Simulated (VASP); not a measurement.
# Mg2Sn3C: cell size against the level of theory, part 2 of 4

Wanted: equilibrium cells of Mg2Sn3C at many levels, with their cost. The cell is invented: it takes the structure of a Materials Project entry for Mg5Ge (space group 155 there), with some of its atoms replaced by other elements, volume scaled by an estimate. It may not be a known or stable phase.

VASP 6.6.1, plane waves and PAW; the level of theory is named at each step.

Still holding for the runs below: The k-mesh is coarse for a metal.

So far. Step 2 (Rough relaxation of the start cell): It ends with a largest force of 0.036 eV/Å and a pressure of -0.12 GPa.

## 3. Relaxation with PBE

Level of this step: PBE; plane waves and PAW (Sn_d, Mg, C); invented cell (VASP).

Properties are meant for the cell that this level of theory prefers, so cell and atoms are relaxed first (ISIF = 3) until forces and stress are small; EDIFFG sets the threshold.

The input, INCAR:

```
SYSTEM = Mg2Sn3C
PREC = Accurate
ENCUT = 560
EDIFF = 1E-06
NELM = 100
ISMEAR = -1
SIGMA = 0.05
LREAL = .FALSE.
ALGO = Normal
GGA = PE
NBANDS = 31
LORBIT = 11
LWAVE = .FALSE.
LCHARG = .FALSE.
KPAR = 2
IBRION = 2
NSW = 60
ISIF = 3
EDIFFG = -0.01
```

The input, POSCAR:

```
Mg2Sn3C
1.0
    2.7286307028      1.5753752400      5.1036167495
   -2.7286307028      1.5753752400      5.1036167495
    0.0000000000     -3.1507514644      5.1036167467
Sn Mg C
3 2 1
Direct
    0.5000000000      0.1563111564      0.8436888436
    0.1563111564      0.8436888436      0.5000000000
    0.8436888436      0.5000000000      0.1563111564
    0.6661174648      0.6661174648      0.6661174648
    0.3338825352      0.3338825352      0.3338825352
    0.0000000000      0.0000000000      0.0000000000
```

The input, KPOINTS:

```
Automatic mesh
0
Gamma
5 5 5
0 0 0
```

Potentials, in the order of the species: Sn_d, Mg and C (PBE family, release 64).

Started as:

```
> mpirun -np 2 vasp_std
```

Output:

```text
[... set-up lines as in an earlier step ...]
 entering main loop
       N       E                     dE             d eps       ncg     rms          rms(c)
DAV:   1     0.448902100893E+03    0.44890E+03   -0.25583E+04  1185   0.227E+03
DAV:   2     0.397650960782E+02   -0.40914E+03   -0.40008E+03  1178   0.566E+02
DAV:   3    -0.164351387117E+02   -0.56200E+02   -0.54643E+02  1396   0.178E+02
DAV:   4    -0.197545852599E+02   -0.33194E+01   -0.32534E+01  1364   0.428E+01
DAV:   5    -0.198712406343E+02   -0.11666E+00   -0.11650E+00  1528   0.829E+00    0.623E+00
DAV:   6    -0.200609019810E+02   -0.18966E+00   -0.11699E+01  1705   0.119E+01    0.676E+00
DAV:   7    -0.187382834917E+02    0.13226E+01   -0.32294E+00  1498   0.580E+00    0.212E+00
DAV:   8    -0.187331400477E+02    0.51434E-02   -0.68668E-01  1348   0.313E+00    0.851E-01
DAV:   9    -0.187136819565E+02    0.19458E-01   -0.86998E-02  1384   0.157E+00    0.355E-01
DAV:  10    -0.187136622043E+02    0.19752E-04   -0.22640E-02  1687   0.675E-01    0.305E-01
DAV:  11    -0.187115065897E+02    0.21556E-02   -0.83116E-03  1533   0.381E-01    0.567E-02
DAV:  12    -0.187116178546E+02   -0.11126E-03   -0.15314E-03  1381   0.161E-01    0.454E-02
DAV:  13    -0.187115787178E+02    0.39137E-04   -0.15647E-04  1557   0.514E-02    0.653E-03
DAV:  14    -0.187115813719E+02   -0.26541E-05   -0.39323E-05  1124   0.277E-02    0.469E-03
DAV:  15    -0.187115811809E+02    0.19103E-06   -0.69069E-07   817   0.620E-03
   1 F= -.18711581E+02 E0= -.18694526E+02  d E =-.187116E+02
 curvature:   0.00 expect dE= 0.000E+00 dE for cont linesearch  0.000E+00
 trial: gam= 0.00000 g(F)=  0.249E-02 g(S)=  0.110E+00 ort = 0.000E+00 (trialstep = 0.100E+01)
 search vector abs. value=  0.112E+00
 bond charge predicted
       N       E                     dE             d eps       ncg     rms          rms(c)
DAV:   1    -0.191720252975E+02   -0.46044E+00   -0.10045E+01  1290   0.215E+01    0.295E+00
DAV:   2    -0.189577718664E+02    0.21425E+00   -0.10132E+00  1410   0.748E+00    0.216E+00
DAV:   3    -0.188735063767E+02    0.84265E-01   -0.31789E-01  1820   0.272E+00    0.140E+00
DAV:   4    -0.188123928204E+02    0.61114E-01   -0.14362E-01  1609   0.333E+00    0.340E-01
DAV:   5    -0.188124696173E+02   -0.76797E-04   -0.42133E-02  1349   0.137E+00    0.107E-01
DAV:   6    -0.188124979910E+02   -0.28374E-04   -0.17961E-03  1460   0.291E-01    0.573E-02
DAV:   7    -0.188124755084E+02    0.22483E-04   -0.25497E-04  1529   0.153E-01    0.121E-02
DAV:   8    -0.188124753367E+02    0.17174E-06   -0.12331E-05  1629   0.377E-02    0.612E-03
DAV:   9    -0.188124759754E+02   -0.63868E-06   -0.74513E-06  1326   0.310E-02
   2 F= -.18812476E+02 E0= -.18796266E+02  d E =-.100895E+00
[... from here on, the cycles between the ionic steps are left out ...]
   3 F= -.19002453E+02 E0= -.18983192E+02  d E =-.290872E+00
   4 F= -.18544187E+02 E0= -.18532172E+02  d E =0.167395E+00
   5 F= -.19017891E+02 E0= -.19003104E+02  d E =-.306310E+00
   6 F= -.19018779E+02 E0= -.19003310E+02  d E =-.307198E+00
   7 F= -.19059014E+02 E0= -.19044614E+02  d E =-.402352E-01
   8 F= -.19074260E+02 E0= -.19060802E+02  d E =-.554806E-01
   9 F= -.19106831E+02 E0= -.19094035E+02  d E =-.325706E-01
  10 F= -.19156011E+02 E0= -.19145017E+02  d E =-.817510E-01
  11 F= -.19168732E+02 E0= -.19157850E+02  d E =-.127208E-01
  12 F= -.19204761E+02 E0= -.19194001E+02  d E =-.487501E-01
  13 F= -.19268564E+02 E0= -.19257075E+02  d E =-.112553E+00
  14 F= -.19370614E+02 E0= -.19358437E+02  d E =-.214603E+00
  15 F= -.19205006E+02 E0= -.19189215E+02  d E =-.489948E-01
  16 F= -.19387522E+02 E0= -.19375649E+02  d E =-.231511E+00
  17 F= -.19396568E+02 E0= -.19385174E+02  d E =-.240557E+00
  18 F= -.19404027E+02 E0= -.19392631E+02  d E =-.745918E-02
  19 F= -.19420398E+02 E0= -.19408557E+02  d E =-.238305E-01
  20 F= -.19415482E+02 E0= -.19400208E+02  d E =-.189137E-01
  21 F= -.19425410E+02 E0= -.19412644E+02  d E =-.288423E-01
  22 F= -.19446408E+02 E0= -.19433244E+02  d E =-.209983E-01
  23 F= -.19502494E+02 E0= -.19487899E+02  d E =-.770840E-01
  24 F= -.19586921E+02 E0= -.19569885E+02  d E =-.161511E+00
  25 F= -.19660007E+02 E0= -.19643452E+02  d E =-.234597E+00
  26 F= -.19660607E+02 E0= -.19644206E+02  d E =-.235196E+00
  27 F= -.19682761E+02 E0= -.19666794E+02  d E =-.221540E-01
  28 F= -.19736072E+02 E0= -.19720195E+02  d E =-.754658E-01
  29 F= -.19770387E+02 E0= -.19753692E+02  d E =-.109781E+00
  30 F= -.19772422E+02 E0= -.19755836E+02  d E =-.111815E+00
  31 F= -.19779212E+02 E0= -.19762851E+02  d E =-.679022E-02
  32 F= -.19788306E+02 E0= -.19772550E+02  d E =-.158839E-01
  33 F= -.19794567E+02 E0= -.19778940E+02  d E =-.626164E-02
  34 F= -.19807895E+02 E0= -.19792752E+02  d E =-.195895E-01
  35 F= -.19809808E+02 E0= -.19795910E+02  d E =-.215027E-01
  36 F= -.19813076E+02 E0= -.19798610E+02  d E =-.247701E-01
  37 F= -.19818616E+02 E0= -.19804671E+02  d E =-.553973E-02
  38 F= -.19829299E+02 E0= -.19816595E+02  d E =-.162235E-01
  39 F= -.19814646E+02 E0= -.19801916E+02  d E =-.156999E-02
  40 F= -.19830622E+02 E0= -.19818187E+02  d E =-.175458E-01
  41 F= -.19830643E+02 E0= -.19818238E+02  d E =-.175675E-01
  42 F= -.19832301E+02 E0= -.19819885E+02  d E =-.165790E-02
  43 F= -.19833716E+02 E0= -.19821253E+02  d E =-.307239E-02
  44 F= -.19833737E+02 E0= -.19821278E+02  d E =-.309327E-02
 curvature:  -1.84 expect dE=-0.248E-03 dE for cont linesearch -0.115E-06
 trial: gam= 0.07609 g(F)=  0.162E-04 g(S)=  0.118E-03 ort =-0.149E-04 (trialstep = 0.116E+01)
 search vector abs. value=  0.153E-03
 bond charge predicted
       N       E                     dE             d eps       ncg     rms          rms(c)
DAV:   1    -0.198351737693E+02   -0.14372E-02   -0.32208E-02  1575   0.229E+00    0.200E-01
DAV:   2    -0.198340905796E+02    0.10832E-02   -0.24367E-03  1561   0.631E-01    0.879E-02
DAV:   3    -0.198338557762E+02    0.23480E-03   -0.75962E-04  1628   0.326E-01    0.295E-02
DAV:   4    -0.198338245665E+02    0.31210E-04   -0.10871E-04  1847   0.617E-02    0.110E-02
DAV:   5    -0.198338116332E+02    0.12933E-04   -0.26212E-05  1358   0.396E-02    0.416E-03
DAV:   6    -0.198338116411E+02   -0.78635E-08   -0.17882E-06   818   0.108E-02
  45 F= -.19833812E+02 E0= -.19821386E+02  d E =-.751249E-04
 trial-energy change:   -0.000075  1 .order   -0.000055   -0.000155    0.000045
 step:   0.9869(harm=  0.8974)  dis= 0.00113  next Energy=   -19.833815 (dE=-0.784E-04)
 reached required accuracy - stopping structural energy minimisation
```

Elapsed: 21 min, on 2 MPI ranks of AMD EPYC 9R45, shared host; peak memory 0.78 GiB.

Parts of OUTCAR (step 3):

```text
  LATTYP: Found a trigonal (rhomboedric) cell.
 ALAT       =     5.9978443282
 COS(alpha) =     0.5860678688

The static configuration has the point symmetry D_3 .

 Found     19 irreducible k-points:

   k-points           NKPTS =     19   k-points in BZ     NKDIM =     19   number of bands    NBANDS=     31

   dimension x,y,z NGX =    48 NGY =   48 NGZ =   48
   dimension x,y,z NGXF=    96 NGYF=   96 NGZF=   96

   ENCUT  =  560.0 eV  41.16 Ry    6.42 a.u.  11.57 11.57 11.57*2*pi/ulx,y,z

   NELECT =      50.0000    total number of electrons

 E-fermi :   6.2567

 k-point     1 :       0.0000    0.0000    0.0000
  band No.  band energies     occupation
    ...
     22       2.9175      2.00000
     23       4.7097      2.00000
     24       5.1108      2.00000
     25       5.1665      2.00000
     26       5.1665      2.00000
     27       7.7466      0.00000
     28       7.7466      0.00000
     29       9.0667      0.00000
     30       9.0667      0.00000
     31       9.1077      0.00000

 k-point     2 :       0.2000    0.0000    0.0000
  band No.  band energies     occupation
    ...
     21       2.9070      2.00000
     22       3.8938      2.00000
     23       4.3526      2.00000
     24       4.7787      2.00000
     25       4.9018      2.00000
     26       6.6738      0.00048
     27       7.1230      0.00000
     28       7.4267      0.00000
     29       8.0578      0.00000
     30       9.2972      0.00000
    ...

  Total       -0.0384469     -0.0384469     -0.0135294      0.0000000      0.0000000      0.0000000
  in kB       -0.4682498     -0.4682497     -0.1647758      0.0000000      0.0000000      0.0000000
  external PRESSURE =      -0.3670918 kB  Pullay stress =       0.0000000 kB

  energy-cutoff  :      560.00
  volume of cell :      131.55
      direct lattice vectors                 reciprocal lattice vectors
     3.216214212  1.856881700  3.671247699     0.155462282  0.089756196  0.090795661
    -3.216214212  1.856881700  3.671247699    -0.155462282  0.089756196  0.090795661
     0.000000000 -3.713764239  3.671247595     0.000000000 -0.179512398  0.090795640

 POSITION                                       TOTAL-FORCE (eV/Angst)
 -----------------------------------------------------------------------------------
      1.36695     -2.36762      5.50687        -0.001573      0.002724      0.000000
     -2.73389     -0.00000      5.50687         0.003146     -0.000000      0.000000
      1.36695      2.36762      5.50687        -0.001573     -0.002724     -0.000000
      0.00000     -0.00000      6.91027        -0.000000      0.000000     -0.000944
      0.00000     -0.00000      4.10348        -0.000000     -0.000000      0.000944
     -0.00000      0.00000      0.00000        -0.000000     -0.000000      0.000000
 -----------------------------------------------------------------------------------
    total drift:                                0.000002     -0.000000      0.000000

  FREE ENERGIE OF THE ION-ELECTRON SYSTEM (eV)
  ---------------------------------------------------
  free  energy   TOTEN  =       -19.8338116411 eV

  energy  without entropy=      -19.8089604159  energy(sigma->0) =      -19.82138603

 total charge
# of ion       s       p       d       tot
------------------------------------------
    1        1.238   0.990   9.986  12.213
    2        1.238   0.990   9.986  12.213
    3        1.238   0.990   9.986  12.213
    4        0.208   0.126   0.020   0.354
    5        0.208   0.126   0.020   0.354
    6        0.979   1.136   0.000   2.115
--------------------------------------------------
tot          5.109   4.358  29.997  39.464

[... 2 parts as in an earlier step ...]

[... 7 further parts left out ...]
```

Relaxation path (22 of 45):

```csv
step,energy less that of the first step (eV),largest force (eV/Å),pressure (GPa),volume (Å³)
1,0.0000,0.1295,0.07,131.63
3,-0.2909,0.2865,-0.20,131.38
5,-0.3063,0.4636,0.04,130.89
7,-0.3474,0.2880,0.05,130.92
9,-0.3953,0.2972,-0.31,132.06
11,-0.4572,0.2232,-1.59,135.51
14,-0.6590,0.1909,1.96,127.23
16,-0.6759,0.2197,2.88,125.56
18,-0.6924,0.0889,4.22,123.08
20,-0.7039,0.3351,5.07,121.85
22,-0.7348,0.1142,4.36,122.89
24,-0.8753,0.1415,1.83,127.64
26,-0.9490,0.1999,-1.16,134.80
28,-1.0245,0.1919,-0.85,133.74
30,-1.0608,0.2035,-0.34,132.33
32,-1.0767,0.1805,0.60,130.00
35,-1.0982,0.2241,-1.07,134.36
37,-1.1070,0.1739,-0.60,132.96
39,-1.1031,0.1536,0.42,130.84
41,-1.1191,0.1399,-0.12,131.92
43,-1.1221,0.0056,0.07,131.29
45,-1.1222,0.0031,-0.04,131.55
```

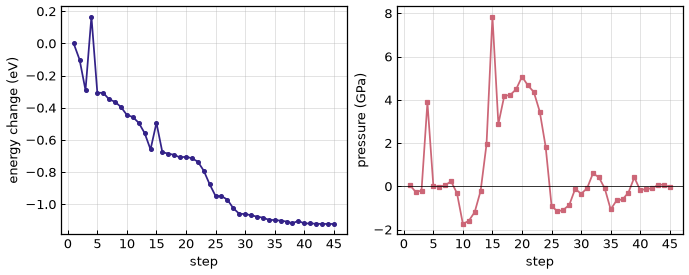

Energy and pressure along the relaxation.

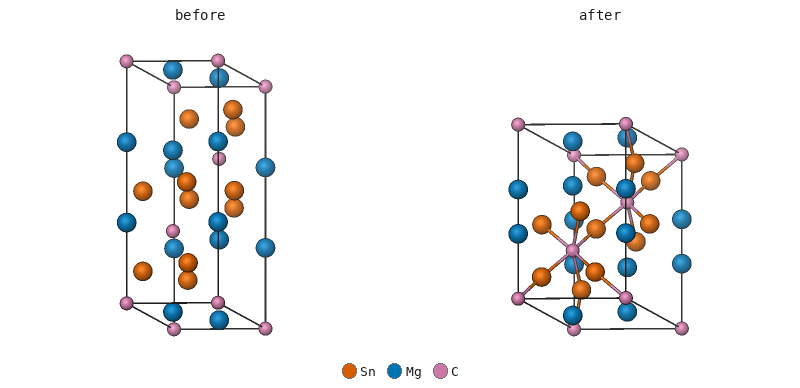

Before and after, at one scale. Bonds to atoms that aren't drawn are left out.

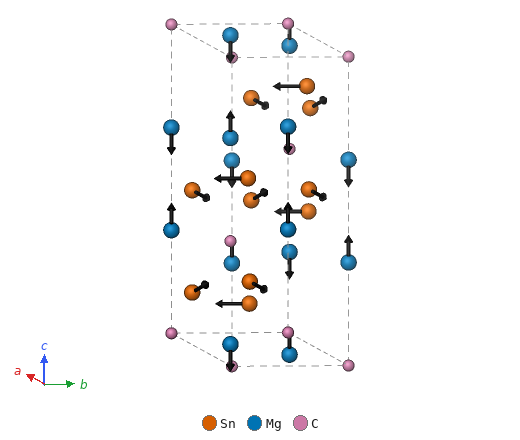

Displacements in the relaxation, exaggerated, measured against the changing cell; the longest in the cell stands for 0.52 Å. Some periodic images of atoms are drawn too.

```csv
cell as run,before,after,change
a (Å),5.998,5.222,-12.9 %
b (Å),5.998,5.222,-12.9 %
c (Å),5.998,5.222,-12.9 %
α (°),54.12,76.03,+40.5 %
β (°),54.12,76.03,+40.5 %
γ (°),54.12,76.03,+40.5 %
volume (Å³/atom),21.94,21.93,-0.1 %
```

The atoms that moved most (Å, as changes of fractional coordinates times the final cell):

```csv
atom,dx,dy,dz,length
Sn2,-0.523,0.000,0.000,0.523
Sn1,0.262,-0.453,0.000,0.523
Sn3,0.262,0.453,0.000,0.523
Mg4,0.000,0.000,-0.426,0.426
Mg5,0.000,0.000,0.426,0.426
```

Final coordinates:

```
Sn Mg C
1.0
     3.21621    1.85688    3.67125
    -3.21621    1.85688    3.67125
     0.00000   -3.71376    3.67125
Sn Mg C
3 2 1
Direct
  0.50000 0.07498 0.92502
  0.07498 0.92502 0.50000
  0.92502 0.50000 0.07498
  0.62742 0.62742 0.62742
  0.37258 0.37258 0.37258
  0.00000 0.00000 0.00000
```

This step gave:

```yaml
irreducible_k_points: 19
free_energy_toten: -19.83 eV
energy_at_zero_smearing: -19.82 eV
fermi_energy: 6.257 eV
pressure: -0.03671 GPa
scf_cycles_over_all_ionic_steps: 384
```

It ends with a largest force of 0.003 eV/Å and a pressure of -0.04 GPa.

[end of part 2 of 4]

[Lines on the potential files, build, host, timing and source positions are cut from VASP's logs without a mark.]

[Logs are printed without paths, hosts, clocks, repeated set-up lines and the standing remarks that a program may print on its own settings, such as how far it seeks lower states.]

[Hosts, paths, dates, database ids (printed as entryN), source tags and the programs' standing remarks are cut or masked in the printed files.]

[A measured line is paired with the nearest computed mode of its activity, which favours agreement.]

[In band tables of VASP the shares of atoms and orbitals are scaled to a sum of 1 inside the atoms' spheres.]
